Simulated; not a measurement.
# Single-point calculation of Ba8Ti8O23F (charge +1) (part 1 of 2)

System: Ba8Ti8O23F (defect cell, 40 atoms in the cell, total charge +1).
Method: DFT PBE, scalar-relativistic, plane waves, PAW, spin-polarised.

The structure derives from an entry of the Crystallography Open Database.

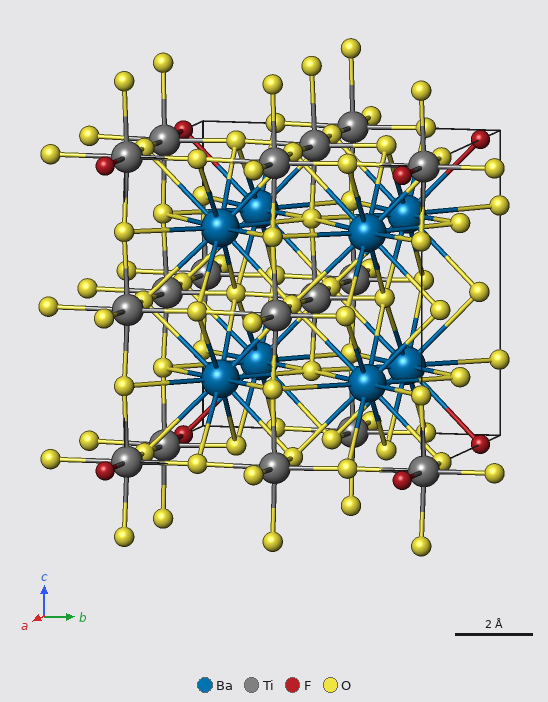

Figure 1. The structure as given in the input (ball-and-stick view of the cell of the calculation, seen slightly off an axis; bonded neighbours outside the cell are drawn too). An atom can appear more than once, as a periodic image.

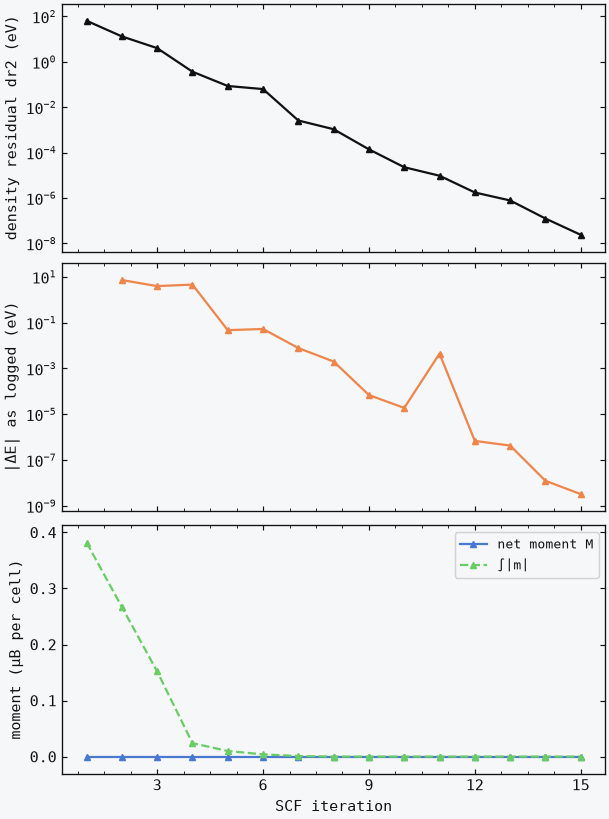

Figure 2. Convergence of the self-consistent field: density residual dr2, size of the energy change and magnetic moment against the SCF iteration. The residual falls at every step. The net moment stays at 0.0 μB per cell, and ∫|m| falls to zero.

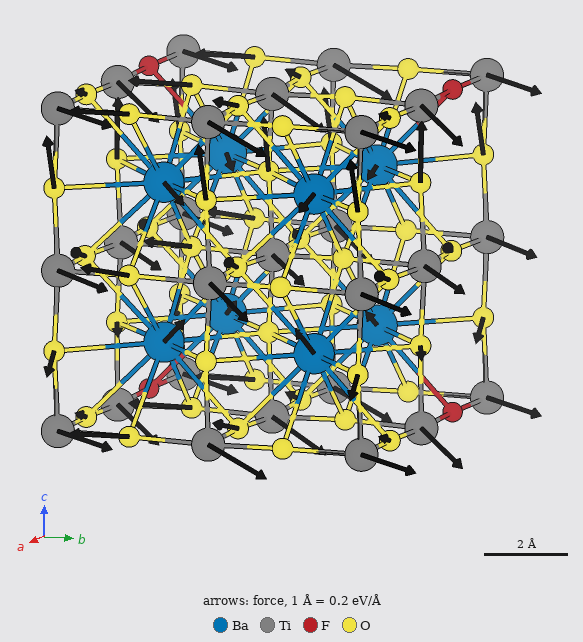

Figure 3. Forces on the atoms as black arrows (ball-and-stick view of the cell of the calculation, seen slightly off an axis); the smallest are left out. The largest act on Ti11 (0.34 eV/Å); O29 (0.34 eV/Å); Ti15 (0.33 eV/Å); O38 (0.31 eV/Å), among others. Atoms are counted from 1 in the order of the input and aren't labelled in the picture. The geometry is not a stationary point of this energy.

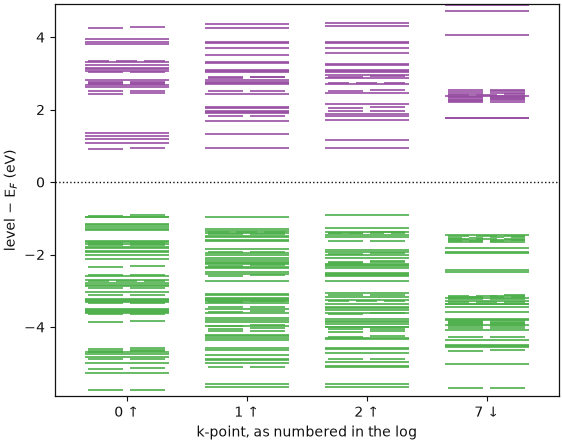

Figure 4. Kohn–Sham levels near the Fermi level (dotted) at the few k-points that the log prints; levels within 0.02 eV of each other stand side by side. Among these points the highest filled and lowest empty levels are 1.83 eV apart, which is the gap on the mesh.

The input and output of the run follow.

### Input
```yaml
crystal:
  lattice:
    - [8.012, 0.0, 0.0]
    - [0.0, 8.012, 0.0]
    - [0.0, 0.0, 8.012]
  atoms:
    - { symbol: Ba, position: [0.2484209739, 0.2546363775, 0.25033851], spin: 0.2 }
    - { symbol: Ba, position: [0.2486155771, 0.254159998, 0.7481369205], spin: 0.2 }
    - { symbol: Ba, position: [0.2480724269, 0.750591951, 0.2505365683], spin: 0.2 }
    - { symbol: Ba, position: [0.2482800125, 0.7504421896, 0.7470781494], spin: 0.2 }
    - { symbol: Ba, position: [0.7492528309, 0.2559056577, 0.2513604497] }
    - { symbol: Ba, position: [0.7495332112, 0.255625243, 0.7466694768] }
    - { symbol: Ba, position: [0.7488852967, 0.7501833701, 0.2512517796] }
    - { symbol: Ba, position: [0.7492323514, 0.7499678654, 0.7460419455] }
    - { symbol: Ti, position: [-0.0150865518, 0.0035735554, -0.0014678315], spin: 0.2 }
    - { symbol: Ti, position: [-0.0039058446, 0.0090745051, 0.4981642277] }
    - { symbol: Ti, position: [-0.0017523599, 0.5042568244, -0.0044614593], spin: -0.07 }
    - { symbol: Ti, position: [-0.0049441135, 0.5089313103, 0.4956785663] }
    - { symbol: Ti, position: [0.5147935829, 0.0065189272, -0.0025487238], spin: 0.2 }
    - { symbol: Ti, position: [0.4950039342, 0.0092988253, 0.4967246797] }
    - { symbol: Ti, position: [0.4972311032, 0.5078702079, -0.0061478906], spin: -0.06 }
    - { symbol: Ti, position: [0.4944850847, 0.5093842518, 0.4938765036] }
    - { symbol: F, position: [0.2497209804, -0.0002910654, 0.0001289545], spin: 0.2 }
    - { symbol: O, position: [0.2527387179, -0.0031368291, 0.5003640085] }
    - { symbol: O, position: [0.2511304254, 0.4998087644, 0.0017276088] }
    - { symbol: O, position: [0.2535115196, 0.4967302548, 0.50181699] }
    - { symbol: O, position: [0.7497506991, 5.58551e-05, 0.000307092] }
    - { symbol: O, position: [0.7530073023, -0.0031243626, 0.4999109614] }
    - { symbol: O, position: [0.7511740137, 0.5004430445, 0.0016872703] }
    - { symbol: O, position: [0.7535236339, 0.4971457017, 0.501620212] }
    - { symbol: O, position: [0.0010276224, 0.2449898296, 0.0015779514], spin: 0.2 }
    - { symbol: O, position: [0.0023826432, 0.2441975826, 0.5015808463] }
    - { symbol: O, position: [0.0014728973, 0.7505618061, 0.0015524804], spin: 0.2 }
    - { symbol: O, position: [0.0024724442, 0.7439040035, 0.5015453954] }
    - { symbol: O, position: [0.4988690717, 0.2430882308, 0.0024937576], spin: 0.2 }
    - { symbol: O, position: [0.501616948, 0.2434478904, 0.5023641213] }
    - { symbol: O, position: [0.4983516286, 0.748532643, 0.0023830548], spin: 0.2 }
    - { symbol: O, position: [0.5014014194, 0.7433418639, 0.5023725132] }
    - { symbol: O, position: [0.0010227902, -0.0018510511, 0.2488063115], spin: 0.2 }
    - { symbol: O, position: [0.0006266526, -0.0019184834, 0.7542636601], spin: 0.2 }
    - { symbol: O, position: [0.0011531207, 0.498171072, 0.2538921721] }
    - { symbol: O, position: [0.0011391563, 0.498262124, 0.7536765161] }
    - { symbol: O, position: [0.4985980178, -0.0030686194, 0.2498395004], spin: 0.2 }
    - { symbol: O, position: [0.4989803989, -0.0031405913, 0.7552861405], spin: 0.2 }
    - { symbol: O, position: [0.5001869779, 0.4972450775, 0.2551346377] }
    - { symbol: O, position: [0.5002258436, 0.497209811, 0.7549103971] }
magnetization:
  spin_polarized: true
total_charge: 1
basis:
  ecutwfc: 420
  fft_grid_basis: typed
kpoints:
  mp_grid: { grid: [2, 2, 2] }
hamiltonian:
  xc: pbe
  pseudopotentials: { kind: paw }
scf:
  occupations: { method: gaussian, width: 0.05 }
output:
  forces: true
  stress: false
  eigenvalues: true
  bader: true
  write_density: true
  volumetric_format: npy
  populations: true
```

Command:
```bash
dft run input.yaml --threads 4 --pin off --max-ram 10240MiB --backend cpu --events-out ev --progress --plain --runs-dir out
```

### The program's output
```
Engine: dft, aarch64-unknown-linux-gnu
Pseudopotentials: kind: paw
Pseudopotential: Ba, paw, valence charge 10, recommended cutoff 420 eV (normal), Ba.paw
Pseudopotential: Ti, paw, valence charge 12, recommended cutoff 420 eV (normal), Ti.paw
Pseudopotential: F, paw, valence charge 7, recommended cutoff 420 eV (normal), F.paw
Pseudopotential: O, paw, valence charge 6, recommended cutoff 420 eV (normal), O.paw
Functional definition: PBE
  parameter kappa = 0.804
  parameter beta = 0.06672455060314922
  exchange = pbe_x(kappa = kappa, mu = beta*pi^2/3)
  correlation = pbe_c(beta = beta)
Crystal: 40 atoms, lattice volume = 514.307 Å³
Basis set: ecut = 420 eV, 10059 PW (Γ), exchange–correlation on 108×108×108 points (8 copies of the dense FFT grid, shifted against one another)
Bands: 202, of which v1, the nominal top of the filled ones, is band 160 counted from 1 (159 counted from 0)
Symmetry: 1 space group operations
Space group: P1 (ITA 1), of the structure as read, at distance tolerance 8.0e-5 Å
Magnetic group: BNS 1.1 (UNI 1), of the structure as read, at distance tolerance 8.0e-5 Å
k-points: 8
Non-local potential: Ba, projectors of the file, l = 0: 3, l = 1: 2, l = 2: 2, l = 3: 2
Non-local potential: Ti, projectors of the file, l = 0: 3, l = 1: 2, l = 2: 3, l = 3: 1
Non-local potential: F, projectors of the file, l = 0: 2, l = 1: 2, l = 2: 1
Non-local potential: O, projectors of the file, l = 0: 2, l = 1: 2, l = 2: 1
PAW form: soft (Blöchl's): semilocal exchange-correlation on the pseudo side does not see the compensation charge
PAW one-centre angular grid: Ba, 194 points (default); XC on 64 Gauss nodes
PAW one-centre angular grid: Ti, 590 points (default); XC on 64 Gauss nodes
PAW one-centre angular grid: F, 110 points (default); XC on 64 Gauss nodes
PAW one-centre angular grid: O, 110 points (default); XC on 64 Gauss nodes
Initial density: superposition of atomic densities (chi_scale 0.1, normalization cell, long waves kept (reshape's long-wave potential 0.17 eV rms))
Starting moments: Σ|m| = 3.13 μB on 17 of 40 sites
Initial wavefunctions: pseudopotential atomic-orbital guess
Functional: x = pbe(κ = 0.804, μ = 0.2195149727645171), c = pbe(β = 0.06672455060314922)
SCF iter   1: F=—  HF=-81528.770767 eV  |F-HF|=—  |Δ(HF+E_count)|=         —  Δρ=5.24e-2 (↑5.24e-2 ↓4.50e-2)  dr2=6.42e1  dr2_m=3.19e-1  M=0.000 μB ∫|m|=0.382 μB  β_m=0.30  ethr=3.10e-3  ⟨swp⟩=5.6  Hψ=13434  notcnv=0  defer=92
Mixer restart at iter 1: flushing history
preconditioner: auto → Resta (q_TF=auto, 2.521 Å⁻¹)  ε∞=5.9  [insulator: Δε(μ)=0.448 eV  Ē_g=11.411 eV  σ=0.050 eV  W_gap=1.00  n_scr=146 (ndim 8)  ℏωp=25.4 eV  f_vac=0.000  D(μ)=0.00/eV (n_scr^D=0)  ε∞_Penn≈5.9]
spin=Collinear: Resta preconditioning applied to the charge; magnetization (m = ρ↑ − ρ↓) channel mixes plain (no charge-response kernel on spin).
SCF iter   2: F=—  HF=-81521.535362 eV  |F-HF|=—  |Δ(HF+E_count)|=    7.24e0  Δρ=1.94e-2 (↑1.94e-2 ↓1.77e-2)  dr2=1.31e1  dr2_m=1.77e-1  M=0.000 μB ∫|m|=0.267 μB  β_m=0.37  ethr=3.10e-3  ⟨swp⟩=3.8  Hψ=6704  notcnv=0  defer=548
SCF iter   3: F=—  HF=-81525.477385 eV  |F-HF|=—  |Δ(HF+E_count)|=    3.94e0  Δρ=1.27e-2 (↑1.07e-2 ↓1.27e-2)  dr2=3.99e0  dr2_m=5.57e-2  M=0.000 μB ∫|m|=0.152 μB  β_m=0.63  ethr=3.10e-3  ⟨swp⟩=3.3  Hψ=5159  notcnv=0  defer=533
SCF iter   4: F=—  HF=-81530.067519 eV  |F-HF|=—  |Δ(HF+E_count)|=    4.59e0  Δρ=5.01e-3 (↑5.01e-3 ↓4.91e-3)  dr2=3.65e-1  dr2_m=2.85e-4  M=0.000 μB ∫|m|=0.024 μB  β_m=0.62  ethr=1.25e-3  ⟨swp⟩=3.1  Hψ=6172  notcnv=0  defer=580
SCF iter   5: F=—  HF=-81530.114530 eV  |F-HF|=—  |Δ(HF+E_count)|=   4.70e-2  Δρ=2.15e-3 (↑2.15e-3 ↓2.12e-3)  dr2=8.58e-2  dr2_m=1.55e-4  M=0.000 μB ∫|m|=0.010 μB  β_m=0.72  ethr=1.14e-4  ⟨swp⟩=2.8  Hψ=5802  notcnv=0  defer=566
SCF iter   6: F=—  HF=-81530.167540 eV  |F-HF|=—  |Δ(HF+E_count)|=   5.30e-2  Δρ=1.74e-3 (↑1.74e-3 ↓1.73e-3)  dr2=6.27e-2  dr2_m=5.85e-6  M=0.000 μB ∫|m|=0.004 μB  β_m=0.61  ethr=2.68e-5  ⟨swp⟩=2.2  Hψ=5862  notcnv=0  defer=566
SCF iter   7: F=—  HF=-81530.159773 eV  |F-HF|=—  |Δ(HF+E_count)|=   7.77e-3  Δρ=3.66e-4 (↑3.66e-4 ↓3.64e-4)  dr2=2.59e-3  dr2_m=7.53e-7  M=0.000 μB ∫|m|=0.001 μB  β_m=0.74  ethr=1.96e-5  ⟨swp⟩=2.0  Hψ=5722  notcnv=0  defer=566
SCF iter   8: F=—  HF=-81530.161780 eV  |F-HF|=—  |Δ(HF+E_count)|=   2.01e-3  Δρ=2.36e-4 (↑2.35e-4 ↓2.36e-4)  dr2=1.07e-3  dr2_m=6.30e-8  M=0.000 μB ∫|m|=0.000 μB  β_m=0.68  ethr=8.10e-7  ⟨swp⟩=2.0  Hψ=5846  notcnv=0  defer=566
SCF iter   9: F=—  HF=-81530.161711 eV  |F-HF|=—  |Δ(HF+E_count)|=   6.92e-5  Δρ=8.36e-5 (↑8.34e-5 ↓8.36e-5)  dr2=1.39e-4  dr2_m=2.94e-8  M=0.000 μB ∫|m|=0.000 μB  β_m=0.70  ethr=3.36e-7  ⟨swp⟩=2.0  Hψ=5146  notcnv=0  defer=566
SCF iter  10: F=—  HF=-81530.161730 eV  |F-HF|=—  |Δ(HF+E_count)|=   1.89e-5  Δρ=3.09e-5 (↑3.03e-5 ↓3.09e-5)  dr2=2.27e-5  dr2_m=1.59e-8  M=0.000 μB ∫|m|=0.000 μB  β_m=0.73  ethr=4.34e-8  ⟨swp⟩=2.0  Hψ=6054  notcnv=0  defer=564
SCF iter  11: F=—  HF=-81530.157277 eV  |F-HF|=—  |Δ(HF+E_count)|=   4.45e-3  Δρ=2.33e-5 (↑2.33e-5 ↓2.32e-5)  dr2=9.57e-6  dr2_m=6.57e-9  M=0.000 μB ∫|m|=0.000 μB  β_m=0.69  ethr=7.11e-9  ⟨swp⟩=2.0  Hψ=5792  notcnv=0  defer=564
SCF iter  12: F=—  HF=-81530.157277 eV  |F-HF|=—  |Δ(HF+E_count)|=   6.88e-7  Δρ=1.08e-5 (↑1.08e-5 ↓1.07e-5)  dr2=1.75e-6  dr2_m=2.38e-9  M=0.000 μB ∫|m|=0.000 μB  β_m=0.75  ethr=2.99e-9  ⟨swp⟩=2.0  Hψ=5710  notcnv=0  defer=564
SCF iter  13: F=—  HF=-81530.157278 eV  |F-HF|=—  |Δ(HF+E_count)|=   4.30e-7  Δρ=6.23e-6 (↑6.11e-6 ↓6.23e-6)  dr2=7.80e-7  dr2_m=2.67e-10  M=0.000 μB ∫|m|=0.000 μB  β_m=0.69  ethr=5.47e-10  ⟨swp⟩=2.0  Hψ=5780  notcnv=0  defer=564
SCF iter  14: F=—  HF=-81530.157278 eV  |F-HF|=—  |Δ(HF+E_count)|=   1.25e-8  Δρ=2.46e-6 (↑2.41e-6 ↓2.46e-6)  dr2=1.25e-7  dr2_m=3.73e-11  M=0.000 μB ∫|m|=0.000 μB  β_m=0.64  ethr=2.44e-10  ⟨swp⟩=2.0  Hψ=5735  notcnv=0  defer=561
SCF iter  15: F=-81530.157278 eV  HF=-81530.157278 eV  |F-HF|=6.14e-9  |Δ(HF+E_count)|=   3.26e-9  Δρ=1.11e-6 (↑1.11e-6 ↓1.09e-6)  dr2=2.39e-8  dr2_m=7.73e-12  M=0.000 μB ∫|m|=0.000 μB  ethr=3.13e-11  ⟨swp⟩=12.8  Hψ=19239  notcnv=0
SCF 1 converged in 15 iterations: F = -81530.157278 eV  dr2 = 2.39e-8
  greatest PAW one-centre occupation: 0.999 electrons in one spin orbital (limit 2), on the Ti atom at site 10 (counted from 0), in its partial waves of l = 0
WARN: the starting moments were not kept: the SCF closed with an absolute magnetisation of 5.8e-6 μB, where they sum to 3.13 μB in size (17 sites). That is at most 0.1 of that sum. Measured as dr2_m measures the in/out step, that magnetisation stands 2.1e-12 eV from none, at or under the dr2_threshold of 1.0e-7 eV: it is no larger than a step whose dr2_m would equal this threshold. The system may hold no moment; this SCF shows only that its start led to no more than that. To try another start: raise the starting moments (crystal.atoms[].spin, magnetization.per_species, magnetization.initial_magnetization, or on a non-collinear deck that types none of these the spinor_matrix: blocks that start its atoms; where the total moment is fixed, keep their sum and leave initial_magnetization as it is; typed ones take the place of any that the run laid by itself, positive ones on a crystal's lanthanoids without a Hubbard term where scf.initial_density.shell_occupations: [] is typed) or, if the notice of its spin-set hold's release reads "site moments contracting" or "site moments show no strong build", lengthen the hold (scf.mixing.spin_hold: { on: { confirm: 4 } }). Each may lead to a state that holds a moment. A second SCF, from the converged charge density, with the starting moments and any scf.initial_density.shell_occupations laid on it anew, would have followed, and was not run: the deck does not ask for one (magnetization.retry_lost_moments is false, the default). To let it run, set magnetization.retry_lost_moments: true and run the deck again, where that key's refused combinations let it; where memory then withholds it, that run's warning says so.
SCF converged after 15 iterations
Magnetization: 0.0000 μB (160.0000 up, 160.0000 down)
Absolute magnetization: 0.0000 μB (∫|ρ↑−ρ↓|, with the PAW one-centre terms)
Spin contamination: 0.0000 ħ² per cell (⟨S²⟩ above its minimum at these occupations)
Per-site moments (μB) at R_I (Å): [(1.575295873895241e-8, 1.1470755745608738), (1.5103691063227917e-8, 1.142661348420394), (1.6831801128320073e-8, 1.1558869924797464), (1.5136425060975004e-8, 1.1484425047863531), (1.0617685742000412e-8, 1.1462639570937303), (1.0550366426981638e-8, 1.1371967374153815), (1.148010542905009e-8, 1.1577021170687716), (1.132591940235195e-8, 1.148862928356572), (2.3799367848035244e-7, 0.777310210227859), (8.736356068536503e-8, 0.7774299008282943), (1.7950182197621876e-8, 0.7996444935614281), (-1.0577415321969624e-8, 0.777201640584951), (2.0544863789970546e-7, 0.7768725829032362), (8.275861673433407e-8, 0.7743838489352171), (2.9697628143516282e-8, 0.7905379220122271), (-1.996654232798275e-8, 0.7740654487300572), (-3.7634546994520164e-8, 0.8752847582831288), (-6.420015509085604e-9, 0.8018187768760298), (1.6220793242120583e-8, 0.8142028160435881), (4.977414639392677e-8, 0.7979345375068555), (-4.854008628538751e-9, 0.7768725829032362), (-5.317112855027853e-8, 0.8044215820846659), (-3.4439836610947e-8, 0.8169160451956579), (-1.2544558387716537e-9, 0.7994429677369088), (-3.142343245291828e-7, 0.7997074925732913), (-1.8221657748575435e-8, 0.7774299008282943), (-3.1038033442208573e-7, 0.8143380286296171), (1.6105981973714718e-8, 0.777201640584951), (-2.9848992923602946e-7, 0.7837962735737011), (-2.1213266528631375e-8, 0.7743838489352171), (-2.958064260904682e-7, 0.7958854871001737), (1.3474484929265822e-8, 0.7740654487300572), (-3.205837999113043e-7, 0.8250669140690478), (-3.0317785250691913e-7, 0.8091673944659737), (9.274791932661395e-10, 0.8001366499157343), (-5.28395309726162e-9, 0.7996444935614281), (-3.1286364190320334e-7, 0.817052643180712), (-2.9044036443642245e-7, 0.8026832703918313), (6.076330241418326e-9, 0.7902739445727426), (-1.751388300729325e-9, 0.7905379220122271)]
Free energy (F): -81530.157278 eV
Harris-Foulkes:  -81530.157278 eV  (|F-HF|=6.14e-9)
Internal energy: -81530.157278 eV  (E = F + TS)
E sigma→0 (E₀):  -81530.157278 eV
Fermi energy:    11.203641 eV
--- Per-component energies (eV) ---
  E_band       = -1162.424990
  E_kinetic    = 7778.887953
  E_local      = -17068.942290  (includes V_loc(G=0)·N_el)
  E_nonlocal   = 1651.614907
  E_hartree    = 6671.059248
  E_xc         = -3928.985509
  E_vxc        = -4365.815832  (∫ρ·V_xc dr)
  E_paw        = -53997.389873  (= ΣΔE_a)
  E_vpaw       = -2500.346583  (= ΣTr[D̂ρ^β])
  E_aug_tail   = 0.058067  (compensation charges beyond the density's cutoff)
  E_ewald      = -22636.459781
  E_smearing   = -0.000000  (= −TS)
  E_closure    = 0.000000  (closes the sum)
  E_deformation_potential = 21.603816  (in the stress; not in F)
  Σ components = -81530.157278   (vs F -81530.157278, Δ=0.00e0)
```

The run behind this (40 atoms in its input) took 9 min on 4 threads of Arm Neoverse N1, with a peak memory of 3.6 GiB. The host was shared with other jobs. The program was a development build.
